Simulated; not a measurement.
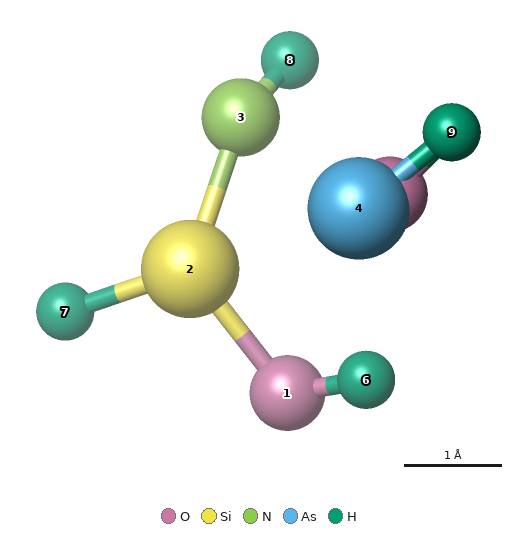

Fig. 1: The input geometry (ball-and-stick view, seen at a tilt; atoms are numbered from 1 in the order of the input). Sticks are drawn by distance; a stretched bond gets none, so the picture shows separate pieces.

**SiAsNH₄O₂: single-point calculation**

SiAsNH₄O₂, computed with RKS CAM-B3LYP/def2-mTZVPP.

Some settings of this run were made unusual or wrong on purpose. The geometry comes from this level: PBE0-D4/def2-TZVP. Figures and captions count atoms from 1; the log counts them from 0 in places.

## Input file
```yaml
crystal:
  periodic: [false, false, false]
  atoms:
    - {symbol: O, position_ang: [-0.235802, 0.581932, -1.779423]}
    - {symbol: Si, position_ang: [0.893241, -0.021832, -0.766086]}
    - {symbol: N, position_ang: [0.540274, -1.232121, 0.348551]}
    - {symbol: As, position_ang: [-0.837867, 1.259008, 1.154567]}
    - {symbol: O, position_ang: [-1.137867, 0.959008, 1.154567]}
    - {symbol: H, position_ang: [-1.045332, 0.839345, -1.322253]}
    - {symbol: H, position_ang: [2.148758, -0.106975, -1.532125]}
    - {symbol: H, position_ang: [0.111828, -2.132051, 0.485410]}
    - {symbol: H, position_ang: [-1.717298, 0.790476, 1.902699]}
basis:
  gaussian: {orbitals: def2-mTZVPP}
hamiltonian: {xc: {name: CAM-B3LYP}}
accuracy: high
output: {forces: true}
```

Run on 4 threads of Arm Neoverse V2, 23 GiB of memory available, shared host.

Command:
```bash
dft run in.yaml --threads 4 --pin off --events-out ev --progress --plain --max-ram 10444MiB
```

## Output
```
Functional definition: CAM-B3LYP
  name "CAM-B3LYP"
  cite "Yanai, Tew & Handy, Chem. Phys. Lett. 393, 51 (2004) doi:10.1016/j.cplett.2004.06.011"
  cite "Iikura, Tsuneda, Yanai & Hirao, J. Chem. Phys. 115, 3540 (2001) doi:10.1063/1.1383587"
  cite "Becke, Phys. Rev. A 38, 3098 (1988) doi:10.1103/PhysRevA.38.3098"
  cite "Lee, Yang & Parr, Phys. Rev. B 37, 785 (1988) doi:10.1103/PhysRevB.37.785"
  cite "Vosko, Wilk & Nusair, Can. J. Phys. 58, 1200 (1980) doi:10.1139/p80-159"
  parameter alpha = 0.19
  parameter beta = 0.46
  parameter omega = 0.33/bohr
  parameter ac = 0.81
  # Exact exchange under (alpha + beta erf(omega r))/r, Becke's under what is left of 1/r.
  exchange = (1 - alpha - beta)*b88_x + beta*b88_x_sr(omega) + alpha*exact_x + beta*exact_x_lr(omega)
  correlation = (1 - ac)*vwn5_c + ac*lyp_c
2914 factors; integrals over basis functions are off by at most 6.3e-9 eV
516 factors; integrals over basis functions are off by at most 2.0e-9 eV
mean field evaluation 1: about -73404.2569 eV, gradient 1.1e2 eV
mean field evaluation 2: about -73195.0804 eV, gradient 2.5e2 eV
mean field evaluation 4: about -73427.6146 eV, gradient 2.7e1 eV
mean field evaluation 8: about -73428.8423 eV, gradient 1.0e0 eV
mean field evaluation 16: about -73429.3351 eV, gradient 1.6e-2 eV
mean field evaluation 32: about -73429.3352 eV, gradient 8.6e-6 eV
mean field -73429.33515327 eV, -2698.4782946917 hartree, gradient 6.8e-8 eV, S^2 0.000000; 0 other end points of the search recorded, 0 dependent functions left out
the calculation of the forces begins
reference -73429.33517270 eV, -2698.4782954056 hartree; 37, 37 occupied and 118, 118 virtual orbitals, 2914 factors
Total energy: -73429.33517270 eV, -2698.4782954056 hartree
Atom 0 at    -0.235802     0.581932    -1.779423 Å, force    -0.543087     0.333206    -1.175293 eV/Å
Atom 1 at     0.893241    -0.021832    -0.766086 Å, force    -0.987334    -2.669383     2.907916 eV/Å
Atom 2 at     0.540274    -1.232121     0.348551 Å, force     0.536221     2.863895    -1.261886 eV/Å
Atom 3 at    -0.837867     1.259008     1.154567 Å, force  4472.409842  4460.361953   -11.966310 eV/Å
Atom 4 at    -1.137867     0.959008     1.154567 Å, force -4450.827567 -4451.875704    -8.973868 eV/Å
Atom 5 at    -1.045332     0.839345    -1.322253 Å, force     0.072177    -0.211891    -0.618722 eV/Å
Atom 6 at     2.148758    -0.106975    -1.532125 Å, force     0.039169     0.498612     0.224365 eV/Å
Atom 7 at     0.111828    -2.132051     0.485410 Å, force    -0.051165     0.277322    -0.201986 eV/Å
Atom 8 at    -1.717298     0.790476     1.902699 Å, force   -20.648256    -9.578011    21.065784 eV/Å
Dipole moment:    -0.445129     0.761029     0.257063 e Å
```

## What the run reported

| quantity | value |
| --- | --- |
| outcome | converged |
| total energy | −73429.3352 eV |
| SCF solution under orbital rotations | stable |
| largest force (length of the vector) | 6316.441 eV/Å |
| dipole moment | 4.41 D |
| wall time | 10 s (CPU time 38 s) |
| peak memory | 0.91 GiB |

The input was spoiled on purpose: two atoms are placed far too close. The run converged all the same; its numbers are those of the faulty input and shouldn't be used.
